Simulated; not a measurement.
# VRu (Pm-3m): following an unstable mode, part 2 of 2

Which phase does VRu (Pm-3m) fall into along its unstable mode, and how much energy does it gain?

DFT PBEsol, scalar-relativistic, plane waves, PAW; PAW set soft_1.

So far, highest frequency on the path or at a solved wavevector (cm⁻¹): step 2 (the dispersion) 271. Also lowest frequency on the path (cm⁻¹): step 2 -72.3.

### Step 5. Energy along the mode, all amplitudes (two of the runs are shown above)

An imaginary frequency means negative curvature, so the energy should fall and then rise again as anharmonic terms take over.

This step gave:

```
depth at the lowest point sampled  : 1.373 meV/atom
largest atomic shift at that point : 0.08 Å
```

Energy from the parent against largest atomic shift:

| largest atomic shift (Å) | energy from the parent (meV/atom) |
| --- | --- |
| 0.0000 | 0 |
| 0.0400 | -0.615 |
| 0.0800 | -1.37 |
| 0.1400 | 3.51 |
| 0.2200 | 32.0 |

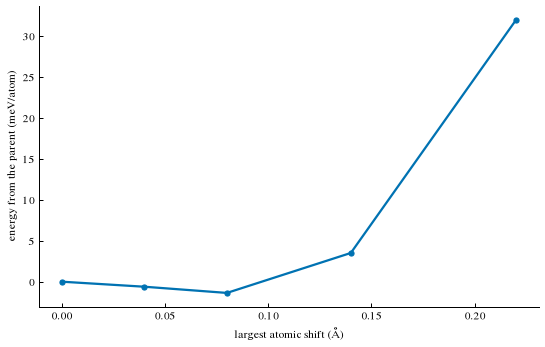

Energy from the parent against largest atomic shift.

Displacement at unit largest shift by atom:

| atom | x (Å) | y (Å) | z (Å) | size |
| --- | --- | --- | --- | --- |
| V1 | 0.577 | 0.577 | 0.577 | 0.999 |
| V2 | 0.000 | 0.000 | 0.000 | 0.000 |
| V3 | -0.577 | -0.577 | -0.577 | 0.999 |
| V4 | 0.000 | 0.000 | 0.000 | 0.000 |
| Ru5 | -0.382 | -0.382 | -0.382 | 0.662 |
| Ru6 | 0.382 | 0.382 | 0.382 | 0.662 |
| Ru7 | 0.382 | 0.382 | 0.382 | 0.662 |
| Ru8 | -0.382 | -0.382 | -0.382 | 0.662 |

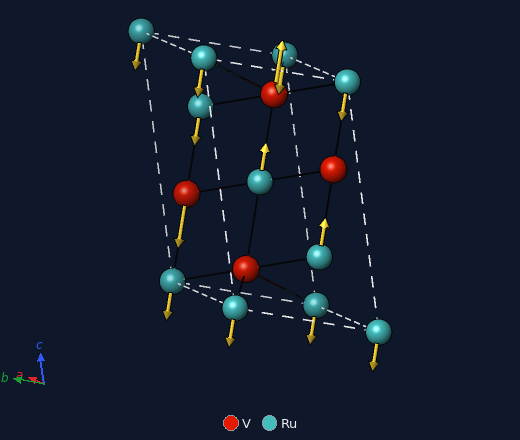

Displacement at unit largest shift as arrows, the longest 0.999 Å. Bonds to atoms that aren't drawn are left out. Some periodic images of atoms are drawn too.

The lowest of the steps tried is at 0.08 Å, 1.37 meV/atom below the parent; the bottom of the well need not coincide with a step.

### Step 6. Relaxation from the frozen mode

Starting from the lowest point found, all atoms and the cell are let go, so that strain and other modes of the same symmetry can join in.

File input.yaml:

```yaml
crystal:
  lattice:
    - [-2.9712170202, 0.0, 2.9712170202]
    - [-2.9712170202, 2.9712170202, 0.0]
    - [-5.9424340403, -2.9712170202, -2.9712170202]
  atoms:
    - { symbol: V, position: [0.8788862881, 0.8788862881, 0.3633411357] }
    - { symbol: V, position: [0.625, 0.625, 0.125] }
    - { symbol: V, position: [0.3711137119, 0.3711137119, 0.8866588643] }
    - { symbol: V, position: [0.125, 0.125, 0.625] }
    - { symbol: Ru, position: [0.2474265049, 0.2474265049, 0.2577204854] }
    - { symbol: Ru, position: [0.0025734951, 0.0025734951, -0.0077204854] }
    - { symbol: Ru, position: [0.7525734951, 0.7525734951, 0.7422795146] }
    - { symbol: Ru, position: [0.4974265049, 0.4974265049, 0.5077204854] }
kpoints:
  mp_grid: { grid: [12, 12, 12] }
hamiltonian:
  xc: pbesol
  pseudopotentials: { kind: paw, paw: { folder: soft_1 }, xc_functional: pbe }
scf:
  occupations: { method: gaussian, width: 0.15 }
output:
  forces: true
  stress: true
  eigenvalues: true
relax:
  adjacent_minimum: "off"
  f_tol: 0.002
  max_steps: 120
  cell: { stress_tol: 0.03 }
```

Started as:

```
> dft run input.yaml --threads 4 --pin off --max-ram 10240MiB --backend cpu --events-out ev --progress --plain --runs-dir out
```

Numbers of over 12 decimals in the logs are rounded to 6 here.

Log:

```text
[...]
Crystal: 8 atoms, lattice volume = 104.921 Å³
Basis set: ecut = 420 eV, 1973 PW (Γ), exchange–correlation on 60×60×100 points (8 copies of the dense FFT grid, shifted against one another)
Bands: 70, of which v1, the nominal top of the filled ones, is band 58 counted from 1 (57 counted from 0)
Symmetry: 12 space group operations
[...]
k-points: 189 of 1728
[...]
SCF iter   1: F=—  HF=-34830.896756 eV  |F-HF|=—  |Δ(HF+E_count)|=         —  Δρ=3.73e-1  dr2=2.35e2  ethr=3.10e-3  ⟨swp⟩=4.2  Hψ=41271  notcnv=0
[...]
SCF iter  10: F=-34809.165856 eV  HF=-34809.165856 eV  |F-HF|=3.07e-9  |Δ(HF+E_count)|=   7.06e-8  Δρ=2.01e-6  dr2=3.57e-9  ethr=8.62e-11  ⟨swp⟩=9.5  Hψ=47949  notcnv=0
SCF 1 converged in 10 iterations: F = -34809.165856 eV  dr2 = 3.57e-9
[...]
relax step   1: F+E_penalty+E_count = -34809.16585577 eV  Δ(F+E_penalty+E_count) = +0.000e0 eV  max|allowed force component| = 8.424e-2 eV/Å  Δτ_max = 0.0000 Å  P = +0.226 GPa  Ω = 104.921 Å³  (10 SCF iters, dr2 threshold 1.00e-7 eV, accepted)
Crystal: 8 atoms, lattice volume = 105.045 Å³
Basis set: ecut = 420 eV, 1997 PW (Γ), exchange–correlation on 60×60×100 points (8 copies of the dense FFT grid, shifted against one another)
[...]
iter 1 solved again at ethr=1.35e-6 eV; its pass at ethr=3.10e-3 eV (dr2=1.57e-3 eV) is discarded
[...]
SCF iter   6: F=-34809.168531 eV  HF=-34809.168531 eV  |F-HF|=1.26e-9  |Δ(HF+E_count)|=   1.45e-8  Δρ=1.30e-6  dr2=1.87e-9  ethr=4.10e-11  ⟨swp⟩=1.5  Hψ=33851  notcnv=0
SCF 2 converged in 6 iterations: F = -34809.168531 eV  dr2 = 1.87e-9
relax step   2: F+E_penalty+E_count = -34809.16853112 eV  Δ(F+E_penalty+E_count) = -2.675e-3 eV  max|allowed force component| = 2.445e-2 eV/Å  Δτ_max = 0.0090 Å  P = -0.093 GPa  Ω = 105.045 Å³  energy of the carried Pulay correction = -1.810e-4 eV  (6 SCF iters, dr2 threshold 6.50e-7 eV, accepted)
Crystal: 8 atoms, lattice volume = 104.998 Å³
[...]
SCF iter   6: F=-34809.168874 eV  HF=-34809.168874 eV  |F-HF|=3.49e-10  |Δ(HF+E_count)|=  9.90e-10  Δρ=4.14e-7  dr2=3.95e-10  ethr=5.03e-12  ⟨swp⟩=1.4  Hψ=32726  notcnv=0
SCF 3 converged in 6 iterations: F = -34809.168874 eV  dr2 = 3.95e-10
relax step   3: F+E_penalty+E_count = -34809.16887371 eV  Δ(F+E_penalty+E_count) = -3.426e-4 eV  max|allowed force component| = 9.519e-3 eV/Å  Δτ_max = 0.0034 Å  P = +0.046 GPa  Ω = 104.998 Å³  energy of the carried Pulay correction = -1.132e-4 eV  (6 SCF iters, dr2 threshold 5.86e-8 eV, accepted)
[...]
relax step   4: F+E_penalty+E_count = -34809.16898329 eV  Δ(F+E_penalty+E_count) = -1.096e-4 eV  max|allowed force component| = 1.134e-2 eV/Å  Δτ_max = 0.0040 Å  P = -0.045 GPa  Ω = 105.044 Å³  energy of the carried Pulay correction = -1.799e-4 eV  (6 SCF iters, dr2 threshold 1.89e-8 eV, accepted)
[...]
relax step   5: F+E_penalty+E_count = -34809.16909882 eV  Δ(F+E_penalty+E_count) = -1.155e-4 eV  max|allowed force component| = 4.199e-3 eV/Å  Δτ_max = 0.0034 Å  P = +0.040 GPa  Ω = 105.020 Å³  energy of the carried Pulay correction = -1.448e-4 eV  (7 SCF iters, dr2 threshold 1.17e-8 eV, accepted)
[...]
relax step   6: F+E_penalty+E_count = -34809.16907953 eV  Δ(F+E_penalty+E_count) = +1.929e-5 eV  max|allowed force component| = 4.610e-4 eV/Å  Δτ_max = 0.0009 Å  P = -0.012 GPa  Ω = 105.040 Å³  energy of the carried Pulay correction = -1.743e-4 eV  (6 SCF iters, dr2 threshold 7.63e-9 eV, accepted)
[...]
SCF iter   8: F=-34809.169230 eV  HF=-34809.169230 eV  |F-HF|=7.28e-12  |Δ(HF+E_count)|=  7.28e-12  Δρ=1.26e-9  dr2=2.10e-15  ethr=1.00e-12  ⟨swp⟩=2.0  Hψ=32484  notcnv=0
SCF 7 converged in 8 iterations: F = -34809.169230 eV  dr2 = 2.10e-15
relax step   7: F+E_penalty+E_count = -34809.16923028 eV  Δ(F+E_penalty+E_count) = -1.507e-4 eV  max|allowed force component| = 4.535e-4 eV/Å  Δτ_max = 0.0000 Å  P = -0.011 GPa  Ω = 105.040 Å³  stress off target by 1.11e-2 GPa  SCF on the basis re-selected at this cell (its energy is not comparable with the rows above)  (8 SCF iters)
basis re-selected at this cell: Δ(F+E_penalty+E_count) = -1.507e-4 eV, ΔP = +0.001 GPa vs the last step (what re-selecting the basis moved, of the pressure what is left beyond the Pulay correction that the steps carried, after the strain that the cell walked since its last selection, with what the two solves' SCF thresholds leave and, on support functions, any second-order correction that the steps lacked; it is no m [...]
SCF converged after 8 iterations
Free energy (F): -34809.169230 eV
[...]
Internal energy: -34809.039364 eV  (E = F + TS)
E sigma→0 (E₀):  -34809.104297 eV
Entropy (-TS):   -0.129867 eV (-16.233 meV/atom)
Fermi energy:    21.186995 eV
[...]
--- Forces (eV/Å), atoms counted from 1 ---
  atom   1  V      0.00032187     0.00032187     0.00032187
  atom   2  V      0.00000000    -0.00000000     0.00000000
  atom   3  V     -0.00032187    -0.00032187    -0.00032187
  atom   4  V     -0.00000000     0.00000000     0.00000000
  atom   5  Ru     0.00045347     0.00045347     0.00045347
  atom   6  Ru    -0.00045347    -0.00045347    -0.00045347
  atom   7  Ru    -0.00033460    -0.00033460    -0.00033460
  atom   8  Ru     0.00033460     0.00033460     0.00033460
  max |Σ_I F_I| component: 1.85e-17 eV/Å
--- Stress (GPa, compression-positive) ---
       -0.010834       0.000266       0.000266
        0.000266      -0.010834       0.000266
        0.000266       0.000266      -0.010834
  P = ⅓ Tr σ = -0.0108 GPa (-0.108 kbar)
--- Band table (eV; the first three rows and the last of 189) ---
  k-point 0: bands = [... 54 lower, 19.0975, 19.1635, 21.4653, 21.4653, 21.7883, 21.7883, 21.8504, 21.8504, ... 8 higher]
  k-point 1: bands = [... 54 lower, 19.0874, 19.1901, 21.4670, 21.4670, 21.7791, 21.7791, 21.8161, 21.8161, ... 8 higher]
  k-point 2: bands = [... 54 lower, 19.0568, 19.2722, 21.4707, 21.4707, 21.7550, 21.7550, 21.7696, 21.7696, ... 8 higher]
  k-point 188: bands = [... 54 lower, 19.4232, 19.4316, 20.8997, 20.9751, 21.1293, 21.1309, 21.2189, 21.4255, ... 8 higher]
--- Relaxed structure (6 steps of the walk, 6 accepted, 1 SCFs on fresh bases) ---
  F+E_penalty+E_count = -34809.16923028 eV   max|allowed force component| = 4.535e-4 eV/Å   (the final SCF, on the basis selected at the relaxed cell)
  cell:  # Å, volume = 105.0402 Å³
    - [-2.969759, -1.2493819347147994e-11, 2.969759]
    - [-2.969759, 2.969759, -1.249381940774928e-11]
    - [-5.949851, -2.980091, -2.980091]
  atoms:
    - { symbol: V, position: [0.879065, 0.879065, 0.362806] }
    - { symbol: V, position: [0.625000, 0.625, 0.125000] }
    - { symbol: V, position: [0.370935, 0.370935, 0.887194] }
    - { symbol: V, position: [0.125000, 0.125000, 0.625] }
    - { symbol: Ru, position: [0.246525, 0.246525, 0.260426] }
    - { symbol: Ru, position: [0.00347539, 0.00347539, -0.010426] }
    - { symbol: Ru, position: [0.752367, 0.752367, 0.742899] }
    - { symbol: Ru, position: [0.497633, 0.497633, 0.507101] }
```

Elapsed: 2.4 min, on 4 threads of Arm Neoverse V1, shared host; peak memory 1.2 GiB.

Step by step:

| step | energy less that of the first step (eV) | largest force component (eV/Å) | pressure (GPa) | volume (Å³) |
| --- | --- | --- | --- | --- |
| 1 | 0.0000 | 0.0842 | 0.23 | 104.92 |
| 2 | -0.0027 | 0.0244 | -0.09 | 105.04 |
| 3 | -0.0030 | 0.0095 | 0.05 | 105.00 |
| 4 | -0.0031 | 0.0113 | -0.05 | 105.04 |
| 5 | -0.0032 | 0.0042 | 0.04 | 105.02 |
| 6 | -0.0032 | 0.0005 | -0.01 | 105.04 |
| 7* | -0.0034 | 0.0005 | -0.01 | 105.04 |

Relaxation steps marked * repeat the geometry before them on a plane-wave basis chosen anew for their cell, so energy and pressure can jump there.

The run keeps the 12 symmetry operations that it works with, so distortions that break them were not tested.

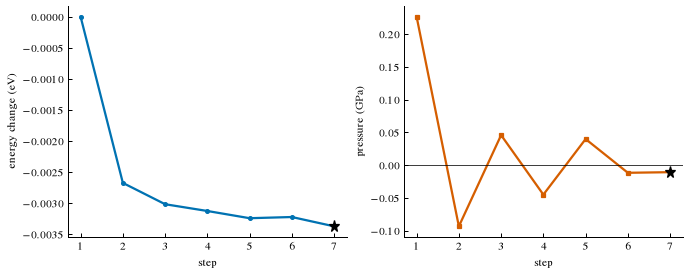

Energy and pressure along the relaxation. Stars mark steps on a basis chosen anew.

| conventional cell, symmetrised | before | after | change |
| --- | --- | --- | --- |
| a (Å) | 4.202 | 4.200 | -0.0 % |
| b (Å) | 4.202 | 4.200 | -0.0 % |
| c (Å) | 20.585 | 20.629 | +0.2 % |
| volume (Å³/atom) | 13.12 | 13.13 | +0.1 % |

The atoms that moved most (Å, as changes of fractional coordinates times the final cell):

| atom | dx | dy | dz | length |
| --- | --- | --- | --- | --- |
| Ru6 | 0.011 | 0.011 | 0.011 | 0.019 |
| Ru5 | -0.011 | -0.011 | -0.011 | 0.019 |

Numbers from this step:

```
pressure        : -0.01083 GPa
volume per atom : 13.13 Å³
```

The distorted start has space group R-3m; the relaxation ends in R-3m.

### Step 7. The new phase in its own primitive cell

The relaxed structure is symmetrised, reduced to its primitive cell and relaxed tightly, as its phonons need.

input.yaml, the sections that differ from step 6:

```yaml
crystal:
  lattice:
    - [2.09993706, 1.2123992269, 6.8762609613]
    - [-2.09993706, 1.2123992269, 6.8762609613]
    - [0.0, -2.4247984538, 6.8762609613]
  atoms:
    - { symbol: V, position: [0.2540647139, 0.2540647139, 0.2540647139] }
    - { symbol: V, position: [0.0, 0.0, 0.0] }
    - { symbol: V, position: [0.7459352861, 0.7459352861, 0.7459352861] }
    - { symbol: V, position: [0.5, 0.5, 0.5] }
    - { symbol: Ru, position: [0.6215246063, 0.6215246063, 0.6215246063] }
    - { symbol: Ru, position: [0.3784753937, 0.3784753937, 0.3784753937] }
    - { symbol: Ru, position: [0.1273670477, 0.1273670477, 0.1273670477] }
    - { symbol: Ru, position: [0.8726329523, 0.8726329523, 0.8726329523] }
relax:
  adjacent_minimum: "off"
  f_tol: 0.001
  max_steps: 60
  cell: { stress_tol: 0.01 }
# kpoints, hamiltonian, scf, output: as in step 6
```

Log:

```text
[...]
- [0, -2.424748, 6.876124]
  atoms:
    - { symbol: V, position: [0.254066, 0.254066, 0.254066] }
    - { symbol: V, position: [0, 0, 0] }
    - { symbol: V, position: [0.745934, 0.745934, 0.745934] }
    - { symbol: V, position: [0.5, 0.5, 0.5] }
    - { symbol: Ru, position: [0.621527, 0.621527, 0.621527] }
    - { symbol: Ru, position: [0.378473, 0.378473, 0.378473] }
    - { symbol: Ru, position: [0.127365, 0.127365, 0.127365] }
    - { symbol: Ru, position: [0.872635, 0.872635, 0.872635] }
[key lines of the parts left out:]
SCF converged after 8 iterations
Free energy (F): -34809.169232 eV
Fermi energy:    21.188596 eV
P = ⅓ Tr σ = 0.0058 GPa (0.058 kbar)
```

The job ended after 68 s (4 threads; peak memory 1.2 GiB).

Little changed from the start: no atom moved by 0.005 Å and no cell edge by 0.1 %.

This step gave:

```
pressure : 0.005782 GPa
```

The largest force component left is 0.49 meV/Å and the pressure is 0.006 GPa, within the tolerances set. The cell now holds 13.13 Å³/atom.

### Step 8. Modes of the new phase, k-mesh 12×12×12

A relaxed structure may still be a saddle point, so its zone-centre modes are computed. No field response is asked, since the mesh shows no gap.

input.yaml, the sections that differ from step 7:

```yaml
crystal:
  lattice:
    - [2.0998929953, 1.2123737861, 6.8761235085]
    - [-2.0998929953, 1.2123737861, 6.8761235085]
    - [0.0, -2.4247475722, 6.8761235085]
  atoms:
    - { symbol: V, position: [0.2540658688, 0.2540658688, 0.2540658688] }
    - { symbol: V, position: [0.0, 0.0, 0.0] }
    - { symbol: V, position: [0.7459341312, 0.7459341312, 0.7459341312] }
    - { symbol: V, position: [0.5, 0.5, 0.5] }
    - { symbol: Ru, position: [0.621527204, 0.621527204, 0.621527204] }
    - { symbol: Ru, position: [0.378472796, 0.378472796, 0.378472796] }
    - { symbol: Ru, position: [0.1273647715, 0.1273647715, 0.1273647715] }
    - { symbol: Ru, position: [0.8726352285, 0.8726352285, 0.8726352285] }
output:
  eigenvalues: true
phonons:
  method: dfpt
# kpoints, hamiltonian, scf: as in step 7
# relax: removed
```

Log:

```text
Engine: dft, aarch64-unknown-linux-gnu
Pseudopotentials: kind: paw
Pseudopotential: V, paw, valence charge 13, recommended cutoff 420 eV (normal), soft_1/V.paw
Pseudopotential: Ru, paw, valence charge 16, recommended cutoff 420 eV (normal), soft_1/Ru.paw
Functional definition: PBEsol
  exchange = pbesol_x
  correlation = pbesol_c
Crystal: 8 atoms, lattice volume = 105.034 Å³
Basis set: ecut = 420 eV, 2003 PW (Γ), exchange–correlation on 100×100×100 points (8 copies of the dense FFT grid, shifted against one another)
Bands: 70, of which v1, the nominal top of the filled ones, is band 58 counted from 1 (57 counted from 0)
Symmetry: 12 space group operations
k-points: 476 of 1728 (irreducible under 2 space group operations, time reversal used)
Non-local potential: V, projectors of the file, l = 0: 3, l = 1: 2, l = 2: 3, l = 3: 1
Non-local potential: Ru, projectors of the file, l = 0: 3, l = 1: 2, l = 2: 2, l = 3: 1
PAW form: soft (Blöchl's): semilocal exchange-correlation on the pseudo side does not see the compensation charge
PAW frozen core: V, regenerated for the run's functional, and the local potential with it (the file was generated under x = pbe(κ = 0.804, μ = 0.219515), c = pbe(β = 0.066725))
PAW frozen core: Ru, regenerated for the run's functional, and the local potential with it (the file was generated under x = pbe(κ = 0.804, μ = 0.219515), c = pbe(β = 0.066725))
PAW one-centre angular grid: V, 590 points (default); XC on 64 Gauss nodes
PAW one-centre angular grid: Ru, 590 points (default); XC on 64 Gauss nodes
Initial density: superposition of atomic densities (chi_scale 0.1, normalization cell, long waves kept (reshape's long-wave potential 0.02 eV rms))
Initial wavefunctions: pseudopotential atomic-orbital guess
Functional: x = pbesol(κ = 0.804, μ = 0.123457), c = pbesol(β = 0.046)
SCF iter   1: F=—  HF=-34830.932077 eV  |F-HF|=—  |Δ(HF+E_count)|=         —  Δρ=3.73e-1  dr2=2.36e2  ethr=3.10e-3  ⟨swp⟩=4.2  Hψ=104319  notcnv=0
preconditioner: auto → Kerker (q_TF=auto, 2.774 Å⁻¹)  [metal: Δε(μ)=0.000 eV  Ē_g=4.123 eV  σ=0.150 eV  W_gap=0.00  n_scr=36 (ndim 8)  ℏωp=26.1 eV  f_vac=0.000  D(μ)=8.50/eV (n_scr^D=110)]
SCF iter   2: F=—  HF=-34812.573725 eV  |F-HF|=—  |Δ(HF+E_count)|=    1.84e1  Δρ=1.53e-1  dr2=4.01e1  ethr=3.10e-3  ⟨swp⟩=3.0  Hψ=73934  notcnv=0  defer=732
SCF iter   3: F=—  HF=-34809.203331 eV  |F-HF|=—  |Δ(HF+E_count)|=    3.37e0  Δρ=2.22e-2  dr2=3.17e-1  ethr=3.10e-3  ⟨swp⟩=3.6  Hψ=90834  notcnv=0  defer=977
SCF iter   4: F=—  HF=-34809.180111 eV  |F-HF|=—  |Δ(HF+E_count)|=   2.32e-2  Δρ=5.82e-3  dr2=3.65e-2  ethr=2.73e-4  ⟨swp⟩=2.1  Hψ=61564  notcnv=0  defer=947
SCF iter   5: F=—  HF=-34809.169924 eV  |F-HF|=—  |Δ(HF+E_count)|=   1.02e-2  Δρ=2.02e-3  dr2=5.83e-3  ethr=3.14e-5  ⟨swp⟩=2.0  Hψ=48876  notcnv=0  defer=947
SCF iter   6: F=—  HF=-34809.169064 eV  |F-HF|=—  |Δ(HF+E_count)|=   8.61e-4  Δρ=2.94e-4  dr2=1.67e-4  ethr=5.03e-6  ⟨swp⟩=2.0  Hψ=42567  notcnv=0  defer=947
SCF iter   7: F=—  HF=-34809.169043 eV  |F-HF|=—  |Δ(HF+E_count)|=   2.09e-5  Δρ=9.09e-5  dr2=1.44e-5  ethr=1.44e-7  ⟨swp⟩=2.0  Hψ=44335  notcnv=0  defer=947
SCF iter   8: F=—  HF=-34809.169043 eV  |F-HF|=—  |Δ(HF+E_count)|=   4.71e-7  Δρ=4.31e-5  dr2=3.13e-6  ethr=1.24e-8  ⟨swp⟩=2.0  Hψ=39656  notcnv=0  defer=947
SCF iter   9: F=—  HF=-34809.169232 eV  |F-HF|=—  |Δ(HF+E_count)|=   1.89e-4  Δρ=1.85e-5  dr2=4.01e-7  ethr=2.70e-9  ⟨swp⟩=1.9  Hψ=34642  notcnv=0  defer=956
SCF iter  10: F=—  HF=-34809.169232 eV  |F-HF|=—  |Δ(HF+E_count)|=   8.06e-8  Δρ=2.14e-6  dr2=4.02e-9  ethr=3.46e-10  ⟨swp⟩=2.0  Hψ=44408  notcnv=0  defer=956
SCF iter  11: F=—  HF=-34809.169232 eV  |F-HF|=—  |Δ(HF+E_count)|=  8.73e-10  Δρ=4.78e-7  dr2=4.71e-10  ethr=3.47e-12  ⟨swp⟩=2.2  Hψ=57619  notcnv=0  defer=956
SCF iter  12: F=—  HF=-34809.169232 eV  |F-HF|=—  |Δ(HF+E_count)|=  3.64e-11  Δρ=1.32e-7  dr2=2.14e-11  ethr=1.00e-12  ⟨swp⟩=1.7  Hψ=32864  notcnv=0  defer=956
SCF iter  13: F=-34809.169232 eV  HF=-34809.169232 eV  |F-HF|=7.28e-12  |Δ(HF+E_count)|=  7.28e-12  Δρ=3.06e-8  dr2=1.13e-12  ethr=1.00e-12  ⟨swp⟩=10.7  Hψ=140739  notcnv=0
SCF 1 converged in 13 iterations: F = -34809.169232 eV  dr2 = 1.13e-12
[...]
DFPT response loops at Γ: preconditioner auto → Kerker (q_TF=auto, 2.774 Å⁻¹) (partly filled bands, converged f_vac=0.000); β = 1.00, the filter's whole step (`scf.mixing.beta` (0.50) is not read by the response loops under this deck's `scf.mixing.preconditioner`; to damp them name `kerker` or `kerker_dos`, under which they read `scf.mixing.beta`, and type it under 1.00, their step now; both keys bind the ground state too); Broyden in place of MSR1
the response loops of the zone centre start from zero, take more passes and end by a threshold: the memory limit or budget leaves too little room for the subspace of the ground state's own states beside the solves, or none could be made (phonons.method)
```

Run time: 42 min. Hardware: 4 threads; peak memory 7.8 GiB.

The run was cut off at the time limit after its SCF cycle had converged; no result of it is taken.

The program's message: “Warning: R”

### Step 9. What came out

```
unstable mode of the parent                                                      : q = (0.25, 0.25, 0.25), 72i cm⁻¹
depth at the lowest point sampled                                                : 1.37 meV/atom
largest atomic shift at that point                                               : 0.08 Å
space group reached (within 0.01 Å)                                              : R-3m
energy gained over the parent (first relaxation, on the mesh of the frozen mode) : 1.82 meV/atom
volume per atom, phase reached                                                   : 13.1 Å³
```

What this shows: Along this mode the structure falls into R-3m, 1.82 meV/atom below the parent. At the parent's cell the well is 1.373 meV/atom deep on the steps tried, with its lowest point at a shift of 0.08 Å. Relaxing atoms and cell changes the gain by +0.44 meV/atom against the lowest step (energies at zero smearing). The modes of the phase reached were not computed on this path. Of the 2 patterns followed to their end from this parent, this one ends 6.28 meV/atom above the lowest, Cmcm. Each path keeps the symmetry of its pattern, so a lower phase may lie along a pattern not tried. Some magnetic starts kept moments in single points, but the one carried on lost them, and the others were not relaxed, so the runs shown are non-magnetic; if the real compound is magnetic, its cell and modes can differ much. With no gap, or one that is small against the smearing, the frequencies hang on the k mesh and the smearing, most of all near Kohn anomalies. The phonon runs are without spin polarisation, although the cell has an odd electron count. The PAW files were made for PBE and serve the other functionals too. A phonon run warned that its eigensolver left some bands unconverged in a pass.

[Logs are printed without paths, hosts, clocks, repeated set-up lines and the standing remarks that a program may print on its own settings, such as how far it seeks lower states.]

[Hosts, paths, dates, database ids (printed as entryN), source tags and the programs' standing remarks are cut or masked in the printed files.]
